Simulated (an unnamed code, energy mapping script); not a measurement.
**Spin model of EuS in the rock-salt structure from collinear orders**

Wanted: the magnetic order of EuS in the rock-salt structure, its couplings and an estimate of its ordering temperature, by RPBE+U (6 eV).

Program: the unnamed code. Level of theory: RPBE with U = 6 eV on Eu f, ortho-atomic projectors; plane waves, U on orthogonalised atomic orbitals unless named otherwise, collinear spin, no spin–orbit coupling. Results are calculated unless marked as measured.

**What experiment says.**

“The Influence of Yb Doping and Sintering Conditions on the Magnetocaloric and Mechanical Properties of EuS” (2022, pmc:9457925) reports for EuS, rock salt (NaCl type), by powder X-ray diffraction (spark plasma sintered compact, 1200 C): lattice constant a (cubic lattice constant, sintered at 1200 C (unit not printed …) 5.9691 Å [Sintered polycrystal; unit not printed; table column headed sulfurization condition …].

“Interlayer coupling in EuS/SrS, EuS/PbSe and EuS/PbTe magnetic semiconductor superlatices” (2008, arxiv:0809.2529) quotes from earlier work for EuS, rocksalt (bulk EuS, quoted from earlier work): ordering temperature (Curie temperature, unpressurised) 16.6 K [Literature value quoted from a cited high-pressure neutron diffraction study.].

## Step 1: The structure

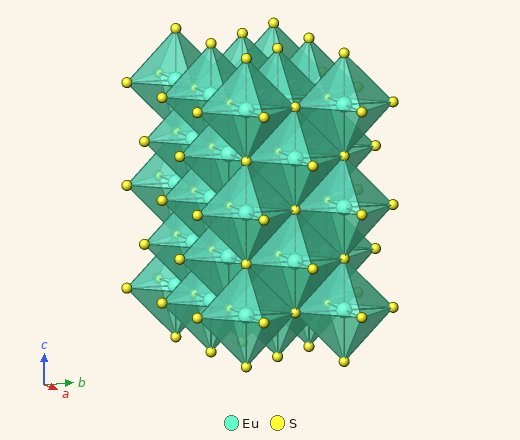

The starting structure, seen slightly off an axis (europium green, sulfur yellow). 2×1×2 cells are drawn. This picture shows the conventional cell, with its axes. Some periodic images of atoms are drawn too.

This cell was built for the study (rocksalt prototype, lattice guessed from radii), not taken from an experiment; the compound need not form in this structure.

The cell was relaxed beforehand in the unnamed code under PBE with U = 6 eV on Eu f, ortho-atomic projectors, from parallel moments.

The U corrects the self-interaction that lets semilocal functionals spread d and f electrons too far. Its value here is typed, not computed.

## Step 2: A run to fix the orbital filling

A corrected shell can settle in several orbital fillings. One parallel run, with an occupation width a fifth wider than the orders use, therefore is to supply the occupation matrices. All orders start from them.

input.yaml

```yaml
crystal:
  lattice:
    - [0.0, 2.998857262, 2.998857262]
    - [2.998857262, 0.0, 2.998857262]
    - [2.998857262, 2.998857262, 0.0]
  atoms:
    - { symbol: Eu, position: [0.0, 0.0, 0.0], spin: 7.0 }
    - { symbol: S, position: [0.5, 0.5, 0.5] }
magnetization:
  spin_polarized: true
kpoints:
  mp_grid: { grid: [7, 7, 7] }
hamiltonian:
  xc: rpbe
  hubbard:
    sites: [{ species: Eu, l: f, u_eff: 6.0 }]
    projectors: ortho-atomic
scf:
  occupations: { method: fermi_dirac, width: 0.06 }
output:
  eigenvalues: true
```

The run is started by

```bash
dft run input.yaml --threads 4 --pin off --max-ram 8192MiB --backend cpu --events-out ev --progress --plain --runs-dir out
```

Numbers of over 12 decimals in the logs are rounded to 6 here.

The log of the run:

```text
Engine: dft, aarch64-unknown-linux-gnu
Pseudopotentials: kind: paw
Pseudopotential: Eu, paw, valence charge 17, recommended cutoff 420 eV (normal), Eu.paw
Pseudopotential: S, paw, valence charge 6, recommended cutoff 420 eV (normal), S.paw
Functional definition: RPBE
  parameter kappa = 0.804
  parameter beta = 0.066725
  exchange = rpbe_x(kappa = kappa, mu = beta*pi^2/3)
  correlation = pbe_c(beta = beta)
Crystal: 2 atoms, lattice volume = 53.938 Å³
Basis set: ecut = 420 eV, 1067 PW (Γ)
Bands: 22, of which v1, the nominal top of the filled ones, is band 12 counted from 1 (11 counted from 0)
Symmetry: 48 space group operations
Space group: Fm-3m (ITA 225), of the structure as read, at distance tolerance 3.8e-5 Å
Magnetic group: BNS 225.116 (UNI 1618), of the structure as read, at distance tolerance 3.8e-5 Å
k-points: 20 of 343
Non-local potential: Eu, projectors of the file, l = 0: 3, l = 1: 2, l = 2: 2, l = 3: 3
Non-local potential: S, projectors of the file, l = 0: 2, l = 1: 2, l = 2: 2
PAW form: soft (Blöchl's): semilocal exchange-correlation on the pseudo side does not see the compensation charge
PAW frozen core: Eu, regenerated for the run's functional, and the local potential with it (the file was generated under x = pbe(κ = 0.804, μ = 0.219515), c = pbe(β = 0.066725))
PAW frozen core: S, regenerated for the run's functional, and the local potential with it (the file was generated under x = pbe(κ = 0.804, μ = 0.219515), c = pbe(β = 0.066725))
PAW one-centre angular grid: Eu, 590 points (default); XC on 64 Gauss nodes
PAW one-centre angular grid: S, 110 points (default); XC on 64 Gauss nodes
Initial density: superposition of atomic densities (chi_scale 0.1, normalization cell)
Initial wavefunctions: pseudopotential atomic-orbital guess
Functional: x = rpbe, c = pbe(β = 0.066725)
SCF iter   1: F=—  HF=-9685.316307 eV  |F-HF|=—  |Δ(HF+E_count)|=         —  Δρ=5.80e-2 (↑5.80e-2 ↓3.34e-2)  dr2=2.28e0  dr2_m=5.51e-1  M=6.990 μB ∫|m|=7.061 μB  β_m=0.30  ethr=3.10e-3  ⟨swp⟩=6.0  Hψ=4466  notcnv=0  defer=7
preconditioner: auto → none  [insulator: Δε(μ)=0.401 eV  Ē_g=14.657 eV  σ=0.060 eV  W_gap=0.52  n_scr=14 (ndim 8)  ℏωp=23.2 eV  f_vac=0.000  D(μ)=0.27/eV (n_scr^D=0)  ε∞_Penn≈3.5]
SCF iter   2: F=—  HF=-9685.417059 eV  |F-HF|=—  |Δ(HF+E_count)|=   1.01e-1  Δρ=2.84e-2 (↑2.84e-2 ↓1.95e-2)  dr2=3.45e-1  dr2_m=2.04e-1  M=6.996 μB ∫|m|=7.087 μB  β_m=0.39  ethr=3.10e-3  ⟨swp⟩=3.1  Hψ=2309  notcnv=0
SCF iter   3: F=—  HF=-9686.318622 eV  |F-HF|=—  |Δ(HF+E_count)|=   9.02e-1  Δρ=1.52e-2 (↑1.52e-2 ↓8.59e-3)  dr2=6.53e-2  dr2_m=5.30e-2  M=7.000 μB ∫|m|=7.125 μB  β_m=0.59  ethr=1.50e-3  ⟨swp⟩=3.2  Hψ=1852  notcnv=0
[...]
preconditioner: auto → none  [insulator: Δε(μ)=0.937 eV  Ē_g=14.267 eV  σ=0.060 eV  W_gap=1.00  n_scr=14 (ndim 8)  ℏωp=23.2 eV  f_vac=0.000  D(μ)=0.00/eV (n_scr^D=0)  ε∞_Penn≈3.6]
SCF iter   2: F=—  HF=-9686.853609 eV  |F-HF|=—  |Δ(HF+E_count)|=   6.04e-6  Δρ=2.88e-5 (↑2.88e-5 ↓2.64e-5)  dr2=9.89e-7  dr2_m=1.97e-7  M=7.000 μB ∫|m|=7.140 μB  β_m=0.30  ethr=3.22e-9  ⟨swp⟩=2.4  Hψ=1360  notcnv=0
iter 3 met the thresholds in force, and the SCF goes on: an eigenvalue changes by 1.32 meV, over its tolerance of 0.50 meV (output.eigenvalues, Limitations)
SCF iter   3: F=-9686.853609 eV  HF=-9686.853609 eV  |F-HF|=2.73e-7  |Δ(HF+E_count)|=   6.45e-8  Δρ=1.51e-5 (↑1.37e-5 ↓1.51e-5)  dr2=1.77e-8  dr2_m=9.94e-8  M=7.000 μB ∫|m|=7.140 μB  β_m=0.32  ethr=4.35e-10  ⟨swp⟩=2.4  Hψ=3369  notcnv=0
SCF iter   4: F=-9686.853609 eV  HF=-9686.853609 eV  |F-HF|=1.65e-7  |Δ(HF+E_count)|=   1.70e-7  Δρ=1.12e-5 (↑1.12e-5 ↓1.10e-5)  dr2=6.71e-9  dr2_m=5.92e-8  M=7.000 μB ∫|m|=7.140 μB  ethr=7.70e-11  ⟨swp⟩=1.0  Hψ=2285  notcnv=0
SCF 1 converged in 4 iterations: F = -9686.853609 eV  dr2 = 6.71e-9
[...]
SCF converged after 11 iterations (7 of them in the search for the orbital order of the open f shells)
an eigenvalue changed by more than its tolerance at an iteration that met the thresholds in force, so the SCF went on 1 time: the last check found none over its tolerance
Magnetization: 7.0000 μB (15.0000 up, 8.0000 down)
Absolute magnetization: 7.1402 μB (∫|ρ↑−ρ↓|, with the PAW one-centre terms)
Spin contamination: 0.0094 ħ² per cell (⟨S²⟩ above its minimum at these occupations)
Per-site moments (μB) at R_I (Å): [(6.885786, 1.237028620575), (-0.067168, 1.237028620575)]
Free energy (F): -9686.853609 eV
Harris-Foulkes:  -9686.853609 eV  (|F-HF|=1.65e-7)
Internal energy: -9686.853602 eV  (E = F + TS)
E sigma→0 (E₀):  -9686.853606 eV
Entropy (-TS):   -0.000007 eV (-0.003 meV/atom)
Fermi energy:    9.305883 eV
--- Per-component energies (eV) ---
  E_band       = -20.037367
  E_kinetic    = 457.409203
  E_local      = -2188.570760  (includes V_loc(G=0)·N_el)
  E_nonlocal   = 509.131793
  E_hartree    = 872.628911
  E_xc         = -275.338244
  E_vxc        = -290.646049  (∫ρ·V_xc dr)
  E_hubbard    = 0.150530  (on-site DFT+U / exact-exchange correction)
  E_vhub       = -20.613606  (the Hubbard potential's part of the band-sum identity)
  E_paw        = -7006.504562  (= ΣΔE_a)
  E_vpaw       = -232.002062  (= ΣTr[D̂ρ^β])
  E_aug_tail   = 0.000001  (compensation charges beyond the density's cutoff)
  E_ewald      = -2055.595232
  E_core_change = -0.165244  (= ΣΔE_core)
  E_smearing   = -0.000007  (= −TS)
  E_closure    = -0.000000  (closes the sum)
  Σ components = -9686.853609   (vs F -9686.853609, Δ=0.00e0)
--- Band table (eV; the first three rows and the last of 40) ---
  k-point 0 ↑: bands = [... 8 lower, 7.7795, 7.9550, 7.9550, 7.9550, 8.8615, 8.8615, 8.8615, 11.2372, ... 6 higher]
  k-point 1 ↑: bands = [... 8 lower, 7.7927, 7.9274, 7.9274, 7.9560, 8.4344, 8.5557, 8.5557, 11.5998, ... 6 higher]
  k-point 2 ↑: bands = [... 8 lower, 7.8184, 7.8723, 7.8723, 7.9580, 8.0728, 8.1353, 8.1353, 12.0305, ... 6 higher]
  k-point 19 ↓: bands = [... 8 lower, 12.3372, 13.3912, 14.8971, 15.3823, 16.0969, 17.6288, 18.1237, 18.3149, ... 6 higher]
Occupation matrices written to <dir>
```

Elapsed: 2.5 s, on 4 threads of Arm Neoverse V1, shared host; peak memory 0.36 GiB.

The column dr2 measures how far the density is from self-consistency, as an energy; F and HF (Harris–Foulkes) agree once it is small.

Read from the output:

```yaml
final_state: ferromagnetic
electrons_in_the_corrected_shells: 6.972 e
largest_moment: 6.886 μB
```

## Step 3: Run 1 (parallel; cell A, 4 atoms)

The parallel order is the zero of energy for this cell and mesh.

input.yaml

```yaml
crystal:
  lattice:
    - [0.0, -2.998857262, -2.998857262]
    - [0.0, 2.998857262, -2.998857262]
    - [5.997714524, 0.0, 0.0]
  atoms:
    - { symbol: Eu, position: [0.5, 0.5, 0.5], spin: 7.0 }
    - { symbol: Eu, position: [0.0, 0.0, 0.0], spin: 7.0 }
    - { symbol: S, position: [0.5, 0.5, 0.0] }
    - { symbol: S, position: [0.0, 0.0, 0.5] }
magnetization:
  spin_polarized: true
kpoints:
  mp_grid: { grid: [6, 6, 5] }
hamiltonian:
  xc: rpbe
  hubbard:
    sites:
      - { species: Eu, l: f, u_eff: 6.0 }
      - { site: 0, l: f, u_eff: 6.0, starting_ns: [{ spin: up, occupation_matrix: eu1_major }, { spin: down, occupation_matrix: eu1_minor }] }
      - { site: 1, l: f, u_eff: 6.0, starting_ns: [{ spin: up, occupation_matrix: eu1_major }, { spin: down, occupation_matrix: eu1_minor }] }
    projectors: ortho-atomic
    occupation_matrices:
      eu1_major:
        matrix:
          - [0.993, 0.0, 0.0, 0.0, 0.0, 0.0, 0.0]
          - [0.0, 0.994, 0.0, 0.0, 0.0, 0.001, 0.0]
          - [0.0, 0.0, 0.994, 0.0, 0.0, 0.0, -0.001]
          - [0.0, 0.0, 0.0, 0.995, 0.0, 0.0, 0.0]
          - [0.0, 0.0, 0.0, 0.0, 0.996, 0.0, 0.0]
          - [0.0, 0.001, 0.0, 0.0, 0.0, 0.994, 0.0]
          - [0.0, 0.0, -0.001, 0.0, 0.0, 0.0, 0.994]
      eu1_minor:
        matrix:
          - [0.003, 0.0, 0.0, 0.0, 0.0, 0.0, 0.0]
          - [0.0, 0.002, 0.0, 0.0, 0.0, -0.001, 0.0]
          - [0.0, 0.0, 0.002, 0.0, 0.0, 0.0, 0.001]
          - [0.0, 0.0, 0.0, 0.001, 0.0, 0.0, 0.0]
          - [0.0, 0.0, 0.0, 0.0, 0.001, 0.0, 0.0]
          - [0.0, -0.001, 0.0, 0.0, 0.0, 0.002, 0.0]
          - [0.0, 0.0, 0.001, 0.0, 0.0, 0.0, 0.002]
scf:
  occupations: { method: fermi_dirac, width: 0.05 }
output:
  eigenvalues: true
```

The log of the run:

```text
Warning: crystal.symmetry: narrowed to the stabiliser of the occupation matrices — unitary ops 32 → 16; lowered by the specified shells (site 0, l: f), (site 1, l: f); largest admitted image defect 4.4e-16, smallest excluded 4.8e-4 — at a rounding scale rather than a splitting's, so precision (not physics) most likely lowered the group: (i) a fixed point transcribed at too few decimals — re-emit the block at full precision (to 7 decimals or more, rounded to nearest) from a symmetrised source (a converged report's `n_mat` / `n_mat_spinor`) (of a frozen-density pass: in the run whose state it reads); [rest of the remark cut]
[...]
Crystal: 4 atoms, lattice volume = 107.877 Å³
Basis set: ecut = 420 eV, 2101 PW (Γ)
Bands: 36, of which v1, the nominal top of the filled ones, is band 23 counted from 1 (22 counted from 0)
Symmetry: 16 space group operations
k-points: 39 of 180
[...]
Starting moments: Σ|m| = 14 μB on 2 of 4 sites
[...]
SCF iter   1: F=—  HF=-19369.904423 eV  |F-HF|=—  |Δ(HF+E_count)|=         —  Δρ=2.82e-1 (↑2.82e-1 ↓2.12e-1)  dr2=6.32e0  dr2_m=6.00e1  M=14.000 μB ∫|m|=14.583 μB  β_m=1.00  ethr=3.10e-3  ⟨swp⟩=6.0  Hψ=10878  notcnv=0
[...]
spin=Collinear: Resta preconditioning applied to the charge; magnetization (m = ρ↑ − ρ↓) channel mixes plain (no charge-response kernel on spin).
SCF iter   2: F=—  HF=-19356.526043 eV  |F-HF|=—  |Δ(HF+E_count)|=    1.34e1  Δρ=5.06e-2 (↑5.06e-2 ↓2.26e-2)  dr2=1.72e0  dr2_m=1.14e0  M=14.000 μB ∫|m|=14.375 μB  β_m=1.00  ethr=3.10e-3  ⟨swp⟩=4.2  Hψ=7892  notcnv=0  defer=224
[...]
SCF iter  11: F=—  HF=-19373.676206 eV  |F-HF|=—  |Δ(HF+E_count)|=   3.22e-2  Δρ=4.57e-4 (↑4.57e-4 ↓1.71e-4)  dr2=7.19e-5  dr2_m=9.62e-5  M=14.000 μB ∫|m|=14.281 μB  β_m=0.30  ethr=2.59e-7  ⟨swp⟩=3.1  Hψ=5414  notcnv=0  defer=235
[...]
spin-set hold released at iteration 11 (settled: charge residual and site-moment steps within their bounds): the magnetisation degrees of freedom join the quasi-Newton model from the next iteration; the mixer history was flushed
SCF iter  12: F=—  HF=-19373.691469 eV  |F-HF|=—  |Δ(HF+E_count)|=   1.53e-2  Δρ=2.60e-4 (↑2.25e-4 ↓2.60e-4)  dr2=1.22e-6  dr2_m=5.82e-5  M=14.000 μB ∫|m|=14.281 μB  β_m=0.65  ethr=1.56e-7  ⟨swp⟩=2.1  Hψ=4612  notcnv=0  defer=234
[...]
SCF iter  16: F=-19373.707109 eV  HF=-19373.707109 eV  |F-HF|=1.71e-9  |Δ(HF+E_count)|=   3.55e-7  Δρ=1.20e-6 (↑6.67e-7 ↓1.20e-6)  dr2=1.51e-9  dr2_m=5.27e-10  M=14.000 μB ∫|m|=14.280 μB  ethr=2.17e-10  ⟨swp⟩=12.3  Hψ=15038  notcnv=0
SCF 1 converged in 16 iterations: F = -19373.707109 eV  dr2 = 1.51e-9
[...]
SCF converged after 16 iterations
Magnetization: 14.0000 μB (30.0000 up, 16.0000 down)
Absolute magnetization: 14.2796 μB (∫|ρ↑−ρ↓|, with the PAW one-centre terms)
[...]
Per-site moments (μB) at R_I (Å): [(6.885768, 1.237028620575), (6.885768, 1.237028620575), (-0.067000, 1.237028620575), (-0.067000, 1.237028620575)]
Free energy (F): -19373.707109 eV
[...]
Internal energy: -19373.707105 eV  (E = F + TS)
E sigma→0 (E₀):  -19373.707107 eV
Entropy (-TS):   -0.000004 eV (-0.001 meV/atom)
Fermi energy:    9.288436 eV
[...]
--- Specified on-site occupations, and those of the state reported ---
  electrons in the specified blocks: 13.9460 specified, 13.9432 found
  site 0 (l=f) ↓: largest change of an orbital's occupation 0.0010; electrons 0.0130 specified, 0.0110 found; spectral distance 0.0011
[...]
site 0 (l=f) ↑: largest change of an orbital's occupation 0.0006; electrons 6.9600 specified, 6.9606 found; spectral distance 0.0009
[...]
--- Band table (eV; the first three rows and the last of 78) ---
  k-point 0 ↑: bands = [... 19 lower, 7.8997, 7.8997, 7.9243, 7.9551, 7.9551, 7.9552, 8.4691, 8.4691, ... 9 higher]
  k-point 1 ↑: bands = [... 19 lower, 7.8945, 7.8948, 7.9034, 7.9417, 7.9417, 7.9444, 8.4452, 8.4665, ... 9 higher]
  k-point 2 ↑: bands = [... 19 lower, 7.8916, 7.8916, 7.9109, 7.9109, 7.9168, 7.9468, 8.0915, 8.4833, ... 9 higher]
  k-point 38 ↓: bands = [... 19 lower, 13.5943, 14.6356, 14.6356, 15.3198, 15.3198, 16.4365, 16.4365, 17.3229, ... 9 higher]
Occupation matrices written to <dir>
```

It took 11 s on 4 threads; peak memory 0.6 GiB; 39 s of CPU time.

Spin moment in the sphere by atom:

```csv
atom,spin moment in the sphere (μB)
Eu1,6.89
Eu2,6.89
S3,-0.07
S4,-0.07
```

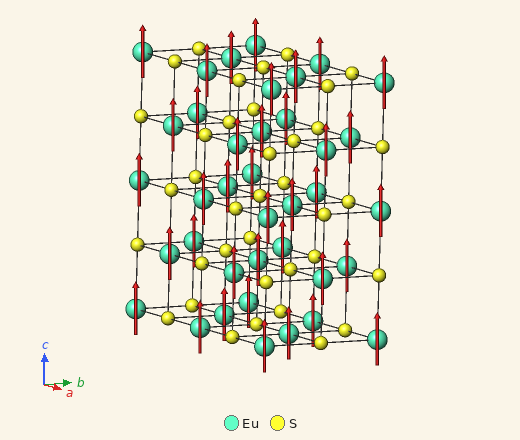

Spin moment in the sphere as arrows, the longest 6.89 μB. Up and down stand for the sign. Arrows give size and sign along the axis of quantisation, drawn up and down the page. 2×1×2 conventional cells are drawn. Some periodic images of atoms are drawn too.

The run ends ferromagnetic.

## Step 4: Compensated +− start in cell A (4 atoms)

This order reverses 8 of the 12 neighbours at 4.24 Å, 0 of the 6 neighbours at 6.00 Å and 16 of the 24 neighbours at 7.35 Å, counted for an average magnetic atom.

input.yaml, as its differences from that of step 3:

```diff
@@ -7,3 +7,3 @@
     - { symbol: Eu, position: [0.5, 0.5, 0.5], spin: 7.0 }
-    - { symbol: Eu, position: [0.0, 0.0, 0.0], spin: 7.0 }
+    - { symbol: Eu, position: [0.0, 0.0, 0.0], spin: -7.0 }
     - { symbol: S, position: [0.5, 0.5, 0.0] }
@@ -20,3 +20,3 @@
       - { site: 0, l: f, u_eff: 6.0, starting_ns: [{ spin: up, occupation_matrix: eu1_major }, { spin: down, occupation_matrix: eu1_minor }] }
-      - { site: 1, l: f, u_eff: 6.0, starting_ns: [{ spin: up, occupation_matrix: eu1_major }, { spin: down, occupation_matrix: eu1_minor }] }
+      - { site: 1, l: f, u_eff: 6.0, starting_ns: [{ spin: up, occupation_matrix: eu1_minor }, { spin: down, occupation_matrix: eu1_major }] }
     projectors: ortho-atomic
```

The log of the run:

```text
[...]
Crystal: 4 atoms, lattice volume = 107.877 Å³
Basis set: ecut = 420 eV, 2101 PW (Γ)
Bands: 36, of which v1, the nominal top of the filled ones, is band 23 counted from 1 (22 counted from 0)
Symmetry: 8 space group operations
k-points: 39 of 180
[...]
Starting moments: Σ|m| = 14 μB on 2 of 4 sites
[...]
the translation (0.5, 0.5, 0.5) carries every atom to within crystal.symmetry.tolerance of an atom of its element with the starting moment reversed, but both spin channels are solved: the dense FFT box has an odd point count along it
SCF iter   1: F=—  HF=-19370.080400 eV  |F-HF|=—  |Δ(HF+E_count)|=         —  Δρ=2.50e-1 (↑2.50e-1 ↓2.50e-1)  dr2=6.35e0  dr2_m=6.00e1  M=0.000 μB ∫|m|=14.366 μB  β_m=1.00  ethr=3.10e-3  ⟨swp⟩=6.0  Hψ=11722  notcnv=0  defer=13
[...]
SCF iter   5: F=—  HF=-19370.743875 eV  |F-HF|=—  |Δ(HF+E_count)|=    4.43e0  Δρ=4.53e-3 (↑4.33e-3 ↓4.53e-3)  dr2=2.12e-2  dr2_m=1.49e-2  M=0.000 μB ∫|m|=14.125 μB  β_m=0.30  ethr=8.86e-5  ⟨swp⟩=2.5  Hψ=4746  notcnv=0  defer=489
[...]
spin-set hold released at iteration 5 (site moments contracting): the magnetisation degrees of freedom join the quasi-Newton model from the next iteration; the mixer history was flushed
SCF iter   6: F=—  HF=-19372.103596 eV  |F-HF|=—  |Δ(HF+E_count)|=    1.36e0  Δρ=4.83e-3 (↑4.67e-3 ↓4.83e-3)  dr2=1.12e-2  dr2_m=1.97e-2  M=0.000 μB ∫|m|=14.118 μB  β_m=0.62  ethr=4.62e-5  ⟨swp⟩=2.2  Hψ=5249  notcnv=0  defer=489
[...]
SCF iter  12: F=-19373.694215 eV  HF=-19373.694215 eV  |F-HF|=3.49e-8  |Δ(HF+E_count)|=   2.28e-6  Δρ=3.18e-6 (↑3.18e-6 ↓2.97e-6)  dr2=3.93e-8  dr2_m=4.01e-9  M=0.000 μB ∫|m|=14.114 μB  ethr=2.17e-10  ⟨swp⟩=15.8  Hψ=19799  notcnv=0
SCF 1 converged in 12 iterations: F = -19373.694215 eV  dr2 = 3.93e-8
[...]
SCF converged after 12 iterations
Magnetization: 0.0000 μB (23.0000 up, 23.0000 down)
Absolute magnetization: 14.1136 μB (∫|ρ↑−ρ↓|, with the PAW one-centre terms)
[...]
Per-site moments (μB) at R_I (Å): [(6.880494, 1.237028620575), (-6.880492, 1.237028620575), (0.023216, 1.237028620575), (-0.023216, 1.237028620575)]
Free energy (F): -19373.694215 eV
[...]
Internal energy: -19373.694215 eV  (E = F + TS)
E sigma→0 (E₀):  -19373.694215 eV
Entropy (-TS):   -0.000000 eV (-0.000 meV/atom)
Fermi energy:    9.313113 eV
[...]
--- Specified on-site occupations, and those of the state reported ---
  electrons in the specified blocks: 13.9460 specified, 13.9485 found
[...]
--- Band table (eV; the first three rows and the last of 78) ---
  k-point 0 ↑: bands = [... 19 lower, 8.0947, 8.5320, 8.6467, 8.6467, 9.9498, 11.4626, 11.8828, 11.8828, ... 9 higher]
  k-point 1 ↑: bands = [... 19 lower, 8.0380, 8.2350, 8.5990, 8.5990, 10.0733, 11.7115, 11.8570, 12.2864, ... 9 higher]
  k-point 2 ↑: bands = [... 19 lower, 7.9369, 8.0447, 8.5436, 8.5436, 10.3809, 11.2125, 12.3334, 12.8727, ... 9 higher]
  k-point 38 ↓: bands = [... 19 lower, 7.9707, 7.9707, 7.9716, 8.0972, 11.7150, 11.7150, 13.4181, 13.4181, ... 9 higher]
Occupation matrices written to <dir>
```

Run time: 8.1 s. Hardware: 4 threads; peak memory 0.63 GiB.

Spin moment in the sphere by atom:

```csv
atom,spin moment in the sphere (μB)
Eu1,6.88
Eu2,-6.88
S3,0.02
S4,-0.02
```

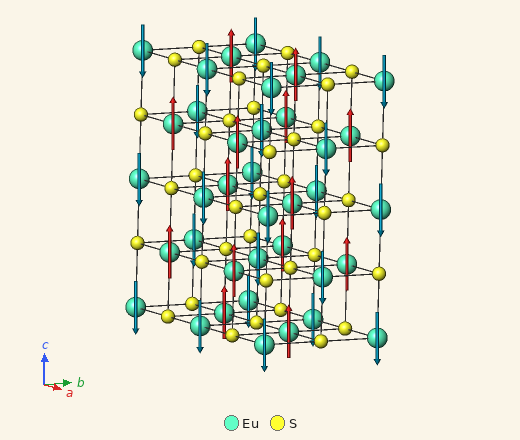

Spin moment in the sphere as arrows, the longest 6.88 μB. Up and down stand for the sign. Arrows give size and sign along the axis of quantisation, drawn up and down the page. The two directions have two colours. 2×1×2 conventional cells are drawn. Some periodic images of atoms are drawn too.

The run ends antiferromagnetic, 6.45 meV a magnetic atom above the parallel order of its cell.

[end of part 1 of 3]

[Logs and program files are shortened in this print: banners, set-up blocks, solver, clock and traceback lines can be left out without a mark of their own.]

[Logs are printed without paths, hosts, clocks, repeated set-up lines and the standing remarks that a program may print on its own settings, such as how far it seeks lower states.]

[Hosts, paths, dates, database ids (printed as entryN), source tags and the programs' standing remarks are cut or masked in the printed files.]

[Where a cell is said to come from a database of computed structures, the database is the Materials Project.]
